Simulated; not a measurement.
# HfScSi2(001) (Amm2 bulk, slab 13 Å thick): what a tunnelling microscope would see

The task: relax HfScSi2(001) (Amm2 bulk, slab 13 Å thick) and compute the vacuum tail of its states by energy, as an STM tip samples it.

Computed with an electronic-structure code (DFT PBE, scalar-relativistic, plane waves, PAW, unless a step's input says otherwise).

**1. The system as given**

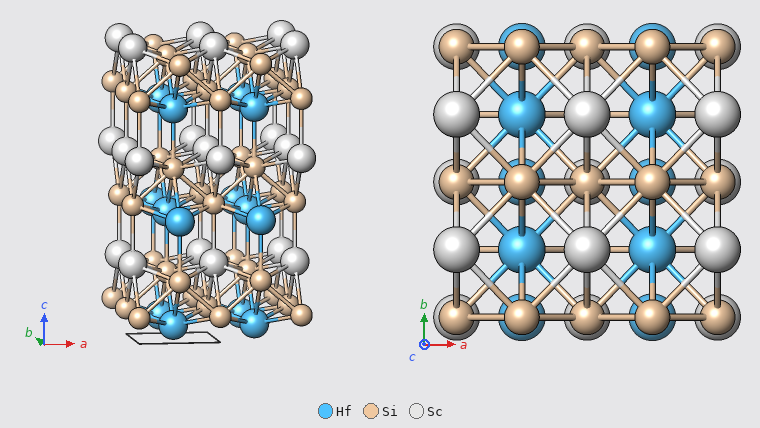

The starting structure, seen from the side (left, normal up) and from above (right) (hafnium blue, silicon light orange, scandium white; 2×2 surface cells, with atoms on the cell's edges repeated; the outline under the slab is one cell, and the vacuum is left out).

Coordinates:

```cif
data_structure
_symmetry_space_group_name_H-M 'P 1'
_symmetry_Int_Tables_number 1
_cell_length_a 3.6971
_cell_length_b 3.8312
_cell_length_c 29.6013
_cell_angle_alpha 90.000
_cell_angle_beta 90.000
_cell_angle_gamma 90.000
_cell_volume 419.28
loop_
_atom_site_label
_atom_site_type_symbol
_atom_site_fract_x
_atom_site_fract_y
_atom_site_fract_z
_atom_site_occupancy
Hf1 Hf 0.50000 0.50000 0.28715 1
Si1 Si 0.00000 0.00000 0.30629 1
Si2 Si 0.50000 0.00000 0.36062 1
Sc1 Sc 0.00000 0.50000 0.38090 1
Hf2 Hf 0.50000 0.00000 0.45313 1
Si3 Si 0.00000 0.50000 0.47227 1
Si4 Si 0.50000 0.50000 0.52660 1
Sc2 Sc 0.00000 0.00000 0.54687 1
Hf3 Hf 0.50000 0.50000 0.61910 1
Si5 Si 0.00000 0.00000 0.63824 1
Si6 Si 0.50000 0.00000 0.69258 1
Sc3 Sc 0.00000 0.50000 0.71285 1
```

Slab cut from the bulk at the bulk's listed lattice constants, lower half held.

**2. Relaxing the atoms**

input.yaml reads:

```yaml
crystal:
  lattice:
    - [3.69709719, 0.0, 0.0]
    - [0.0, 3.83118204, 0.0]
    - [0.0, 0.0, 29.6012657966]
  atoms:
    - { symbol: Hf, position: [0.5, 0.5, 0.2871498827] }
    - { symbol: Si, position: [0.0, 0.0, 0.3062874886] }
    - { symbol: Si, position: [0.5, 0.0, 0.36062284] }
    - { symbol: Sc, position: [0.0, 0.5, 0.3808950738] }
    - { symbol: Hf, position: [0.5, 0.0, 0.4531274096] }
    - { symbol: Si, position: [0.0, 0.5, 0.4722650053] }
    - { symbol: Si, position: [0.5, 0.5, 0.5266003669] }
    - { symbol: Sc, position: [0.0, 0.0, 0.5468725904] }
    - { symbol: Hf, position: [0.5, 0.5, 0.6191049262] }
    - { symbol: Si, position: [0.0, 0.0, 0.6382425322] }
    - { symbol: Si, position: [0.5, 0.0, 0.6925778836] }
    - { symbol: Sc, position: [0.0, 0.5, 0.7128501173] }
basis:
  ecutwfc: 420.0
  fft_grid_basis: typed
kpoints:
  mp_grid: { grid: [7, 7, 1] }
hamiltonian:
  xc: pbe
  pseudopotentials: { kind: paw }
scf:
  occupations: { method: gaussian, width: 0.1 }
output:
  forces: true
  eigenvalues: true
efield:
  axis: 3
  dipole_correction: true
  ramp_width: 0.04
relax:
  adjacent_minimum: "off"
  f_tol: 0.04
  max_steps: 40
  constraints: [{ sites: [0, 1, 2, 3, 4, 5] }]
```

Run with:

```console
dft run input.yaml --threads 1 --pin off --max-ram 2211MiB --backend cpu --events-out ev --progress --plain --runs-dir out
```

Output:

```text
Warning: RAYON_NUM_THREADS=1 ignored (pool sized by the plan → 1); use --threads N
Engine: dft, aarch64-unknown-linux-gnu
Pseudopotentials: kind: paw
Pseudopotential: Hf, paw, valence charge 26, recommended cutoff 420 eV (normal), Hf.paw
Pseudopotential: Si, paw, valence charge 4, recommended cutoff 420 eV (normal), Si.paw
Pseudopotential: Sc, paw, valence charge 11, recommended cutoff 420 eV (normal), Sc.paw
Functional definition: PBE
  parameter kappa = 0.804
  parameter beta = 0.06672455060314922
  exchange = pbe_x(kappa = kappa, mu = beta*pi^2/3)
  correlation = pbe_c(beta = beta)
Crystal: 12 atoms, lattice volume = 419.280 Å³
Basis set: ecut = 420 eV, 8191 PW (Γ), exchange–correlation on 50×54×400 points (8 copies of the dense FFT grid, shifted against one another)
Bands: 81, of which v1, the nominal top of the filled ones, is band 68 counted from 1 (67 counted from 0)
Symmetry: 4 space group operations
Space group: Pmm2 (ITA 25), of the structure as read, at distance tolerance 7.5e-5 Å
k-points: 16 of 49
Non-local potential: Hf, projectors of the file, l = 0: 3, l = 1: 2, l = 2: 2, l = 3: 3
Non-local potential: Si, projectors of the file, l = 0: 2, l = 1: 2, l = 2: 2
Non-local potential: Sc, projectors of the file, l = 0: 3, l = 1: 2, l = 2: 3, l = 3: 1
PAW form: soft (Blöchl's): semilocal exchange-correlation on the pseudo side does not see the compensation charge
PAW one-centre angular grid: Hf, 590 points (default); XC on 64 Gauss nodes
PAW one-centre angular grid: Si, 110 points (default); XC on 64 Gauss nodes
PAW one-centre angular grid: Sc, 590 points (default); XC on 64 Gauss nodes
Initial density: superposition of atomic densities (neutral atoms: chi_scale 0, normalization atom), corrected by the library's trained network
Initial wavefunctions: pseudopotential atomic-orbital guess
Functional: x = pbe(κ = 0.804, μ = 0.2195149727645171), c = pbe(β = 0.06672455060314922)
SCF iter   1: F=—  HF=-57393.286094 eV  |F-HF|=—  |Δ(HF+E_count)|=         —  Δρ=6.68e-3  dr2=1.00e1  ethr=1.77e-3  p=0.072 e·Å  D=3.12e-2 V/Å  ΔV_dip=-0.92 eV  dr2_dipole=4.38e0  V_vac-E_F(+/−)=2.78/3.71 eV  ⟨swp⟩=7.6  Hψ=5402  notcnv=0
efield: sawtooth ramp at fractional position 0.9800 (placed from the atoms, in the widest stretch of the axis that holds none; the zero of the levels goes with the place), width 0.0400; the density the first Hamiltonian is built on has a dipole p = 0.072 e·Å; the dipole correction subtracts the counter field D = 3.12e-2 V/Å, which shifts the + side's vacuum level by -0.92 eV against the − side's; the planar-averaged density in the ramp window peaks in size at 3.3e-5 e/Å³
preconditioner: auto → LDOS  [metal: Δε(μ)=0.011 eV  Ē_g=9.515 eV  σ=0.100 eV  W_gap=0.06  n_scr=80 (ndim 8)  ℏωp=16.9 eV  f_vac=0.457  D(μ)=5.75/eV (n_scr^D=14)  β→1.0]
SCF iter   2: F=—  HF=-57393.141684 eV  |F-HF|=—  |Δ(HF+E_count)|=   1.44e-1  Δρ=4.04e-3  dr2=2.77e0  ethr=1.77e-3  p=0.039 e·Å  D=1.70e-2 V/Å  ΔV_dip=-0.50 eV  dr2_dipole=1.50e0  V_vac-E_F(+/−)=2.64/3.14 eV  ⟨swp⟩=2.3  Hψ=1648  notcnv=0  defer=76
SCF iter   3: F=—  HF=-57393.102100 eV  |F-HF|=—  |Δ(HF+E_count)|=   3.96e-2  Δρ=6.47e-4  dr2=5.56e-2  ethr=1.77e-3  p=0.055 e·Å  D=2.38e-2 V/Å  ΔV_dip=-0.70 eV  dr2_dipole=3.95e-2  V_vac-E_F(+/−)=2.61/3.31 eV  ⟨swp⟩=1.9  Hψ=1256  notcnv=0  defer=76
SCF iter   4: F=—  HF=-57393.100389 eV  |F-HF|=—  |Δ(HF+E_count)|=   1.71e-3  Δρ=2.04e-4  dr2=8.13e-4  ethr=4.12e-5  p=0.051 e·Å  D=2.21e-2 V/Å  ΔV_dip=-0.65 eV  dr2_dipole=2.38e-4  V_vac-E_F(+/−)=2.59/3.24 eV  ⟨swp⟩=1.8  Hψ=1676  notcnv=0  defer=77
SCF iter   5: F=—  HF=-57393.099744 eV  |F-HF|=—  |Δ(HF+E_count)|=   6.45e-4  Δρ=1.16e-4  dr2=1.07e-3  ethr=6.02e-7  p=0.051 e·Å  D=2.20e-2 V/Å  ΔV_dip=-0.65 eV  dr2_dipole=6.74e-4  V_vac-E_F(+/−)=2.57/3.22 eV  ⟨swp⟩=2.3  Hψ=2216  notcnv=0  defer=75
SCF iter   6: F=—  HF=-57393.099749 eV  |F-HF|=—  |Δ(HF+E_count)|=   4.36e-6  Δρ=4.98e-5  dr2=4.38e-5  ethr=6.02e-7  p=0.051 e·Å  D=2.19e-2 V/Å  ΔV_dip=-0.65 eV  dr2_dipole=1.86e-5  V_vac-E_F(+/−)=2.57/3.22 eV  ⟨swp⟩=2.0  Hψ=1659  notcnv=0  defer=75
SCF iter   7: F=-57393.099738 eV  HF=-57393.099744 eV  |F-HF|=5.56e-6  |Δ(HF+E_count)|=   4.95e-6  Δρ=2.21e-5  dr2=5.56e-6  ethr=2.96e-8  p=0.051 e·Å  D=2.19e-2 V/Å  ΔV_dip=-0.65 eV  dr2_dipole=1.70e-6  V_vac-E_F(+/−)=2.56/3.21 eV  ⟨swp⟩=16.9  Hψ=6798  notcnv=0
SCF 1 converged in 7 iterations: F = -57393.099738 eV  dr2 = 5.56e-6
relax step   1: F+E_penalty+E_count = -57393.09973807 eV  Δ(F+E_penalty+E_count) = +0.000e0 eV  max|allowed force component| = 5.998e-1 eV/Å  Δτ_max = 0.0000 Å  (7 SCF iters, dr2 threshold 4.00e-5 eV, accepted)
[... 12 lines left out ...]
relax step   2: F+E_penalty+E_count = -57393.07561071 eV  Δ(F+E_penalty+E_count) = +2.413e-2 eV  max|allowed force component| = 8.661e-1 eV/Å  Δτ_max = 0.1988 Å  (6 SCF iters, dr2 threshold 2.25e-5 eV, rejected (line search))
[... 13 lines left out ...]
relax step   3: F+E_penalty+E_count = -57393.14334450 eV  Δ(F+E_penalty+E_count) = -4.361e-2 eV  max|allowed force component| = 1.596e-1 eV/Å  Δτ_max = 0.0968 Å  (9 SCF iters, accepted)
[... 10 lines left out ...]
relax step   4: F+E_penalty+E_count = -57393.14484440 eV  Δ(F+E_penalty+E_count) = -1.500e-3 eV  max|allowed force component| = 9.445e-2 eV/Å  Δτ_max = 0.0281 Å  (7 SCF iters, accepted)
[... 10 lines left out ...]
relax step   5: F+E_penalty+E_count = -57393.14572204 eV  Δ(F+E_penalty+E_count) = -8.776e-4 eV  max|allowed force component| = 1.140e-2 eV/Å  Δτ_max = 0.0134 Å  (7 SCF iters, accepted)
SCF converged after 7 iterations
Free energy (F): -57393.145722 eV
Harris-Foulkes:  -57393.145722 eV  (|F-HF|=9.98e-9)
Internal energy: -57393.110868 eV  (E = F + TS)
E sigma→0 (E₀):  -57393.128295 eV
Entropy (-TS):   -0.034854 eV (-2.905 meV/atom)
Fermi energy:    5.704336 eV
Dipole field:    D = 0.022918 V/Å  (p = 0.053103 e·Å, saw-weighted, corrected)
Work function:   Φ+ = 2.5299 eV   Φ− = 3.2083 eV
Levels:          The Fermi level and band energies are counted from a zero that moves with the ramp; work functions are not
--- Per-component energies (eV) ---
  E_band       = -1653.444954
  E_kinetic    = 2309.617562
  E_local      = -170071.983967  (includes V_loc(G=0)·N_el)
  E_nonlocal   = -3331.029796
  E_hartree    = 83501.655408
  E_xc         = -1551.429348
  E_vxc        = -1476.677763  (∫ρ·V_xc dr)
  E_paw        = -26723.427907  (= ΣΔE_a)
  E_vpaw       = 3911.921959  (= ΣTr[D̂ρ^β])
  E_aug_tail   = 0.000065  (compensation charges beyond the density's cutoff)
  E_efield     = 0.000609  (sawtooth field / dipole correction)
  E_vefield    = 1.439940  (∫n·V_field dr)
  E_ewald      = 58473.486508
  E_smearing   = -0.034854  (= −TS)
  E_closure    = -0.000000  (closes the sum)
  Σ components = -57393.145722   (vs F -57393.145722, Δ=0.00e0)
--- Forces (eV/Å), atoms counted from 1 ---
  atom   1  Hf     0.00000000     0.00000000     0.98634799
  atom   2  Si    -0.00000000     0.00000000    -0.91662662
  atom   3  Si     0.00000000     0.00000000     0.12905156
  atom   4  Sc    -0.00000000     0.00000000    -0.24740082
  atom   5  Hf    -0.00000000     0.00000000    -0.09991361
  atom   6  Si     0.00000000     0.00000000     0.14431422
  atom   7  Si     0.00000000     0.00000000     0.00967015
  atom   8  Sc    -0.00000000     0.00000000    -0.00533189
  atom   9  Hf    -0.00000000     0.00000000    -0.01139635
  atom  10  Si     0.00000000     0.00000000     0.00695466
  atom  11  Si     0.00000000     0.00000000     0.00707113
  atom  12  Sc    -0.00000000     0.00000000    -0.00277363
  max |Σ_I F_I| component: 3.32e-5 eV/Å
--- Band table (eV; the first three rows and the last of 16) ---
  k-point 0: bands = ["-56.9067", "-56.2337", "-56.2121", "-44.0062", "-43.3837", "-43.3204", "-25.7145", "-25.4888", "-25.4708", "-24.9554", "-24.9391", "-24.9152", "-24.9065", "-24.8590", "-24.8558", "-22.8310", "-22.5945", "-22.5878", "-22.0697", "-22.0695", "-22.0183", "-22.0133", "-21.9941", "-21.9524", "-6.9437", "-6.9257", "-6.9255", "-6.9068", "-6.8944", "-6.8374", "-6.8371", "-6.2637", "-6.2371", "-6.2306", "-6.2298", "-6.2295", "-6.2145", "-6.2128", "-6.2089", "-6.2074", "-6.2030", "-6.2021", "-6.2009", "-6.1937", "-6.1895", "-5.7251", "-5.5607", "-5.3267", "-1.9795", "-1.5574", "-1.1173", "2.2517", "2.6753", "3.0585", "3.3201", "3.3472", "3.3951", "3.4596", "3.5779", "3.5853", "3.6719", "3.6964", "3.8097", "4.4143", "4.5707", "5.1535", "5.8551", "5.9438", "6.3824", "6.6195", "6.6267", "6.7363", "6.7408", "6.9559", "7.0450", "7.3183", "7.4412", "7.6916", "7.8617", "7.8684", "7.9409"]
[... 3 lines left out ...]
--- Relaxed structure (5 steps of the walk, 4 accepted, 0 SCFs on fresh bases) ---
  F+E_penalty+E_count = -57393.14572204 eV   max|allowed force component| = 1.140e-2 eV/Å
  atoms:
    - { symbol: Hf, position: [0.5, 0.5, 0.2871498827] }
    - { symbol: Si, position: [0.0, 0.0, 0.30628748860000005] }
    - { symbol: Si, position: [0.5, 0.0, 0.36062284] }
    - { symbol: Sc, position: [0.0, 0.5, 0.38089507380000004] }
    - { symbol: Hf, position: [0.5, 0.0, 0.45312740960000003] }
    - { symbol: Si, position: [0.0, 0.5, 0.4722650053000001] }
    - { symbol: Si, position: [0.5, 0.5, 0.5267740462977071] }
    - { symbol: Sc, position: [1.419350877211276e-19, 0.0, 0.54697903873347] }
    - { symbol: Hf, position: [0.5, 0.5, 0.6201901773765919] }
    - { symbol: Si, position: [-1.9118939443959875e-19, 0.0, 0.6380991441714161] }
    - { symbol: Si, position: [0.5, 0.0, 0.6944520664898193] }
    - { symbol: Sc, position: [-4.226642359668157e-18, 0.5, 0.7096802243398879] }
```

Run time: 11 min. Hardware: 1 thread of Arm Neoverse N1, shared host; peak memory 0.81 GiB.

The steps of the relaxation:

| step | energy from step 1 (eV/cell) | largest force component (eV/Å) |
| --- | --- | --- |
| 1 | 0.0000 | 0.5998 |
| 2 | 0.0241 | 0.8661 |
| 3 | -0.0436 | 0.1596 |
| 4 | -0.0451 | 0.0944 |
| 5 | -0.0460 | 0.0114 |

Step 1 is the start. Step 2 was tried and not accepted.

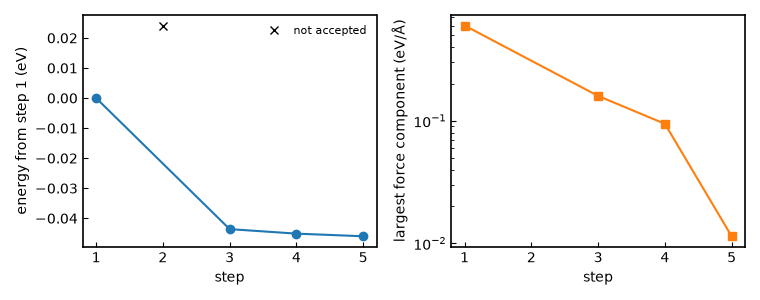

Energy and largest force along the relaxation.

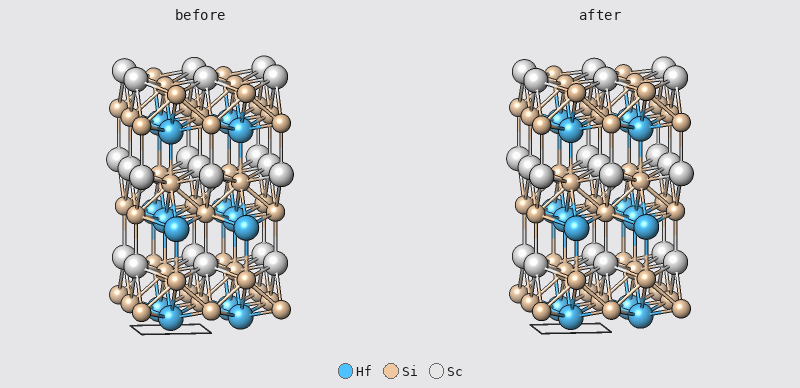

The structure before (left) and after (right) the relaxation, drawn at the same scale.

A dipole layer in the vacuum cancels the field that periodic copies would set up if the slab's two faces differ.

Atoms 1, 2, 3, 4, 5, 6 (counted from 1; the input counts from 0) are held at their places.

Read from this run: work function 2.53 eV (top face), 3.21 eV (bottom face); dipole along +c 0.053 e·Å per cell.

[end of part 1 of 2]
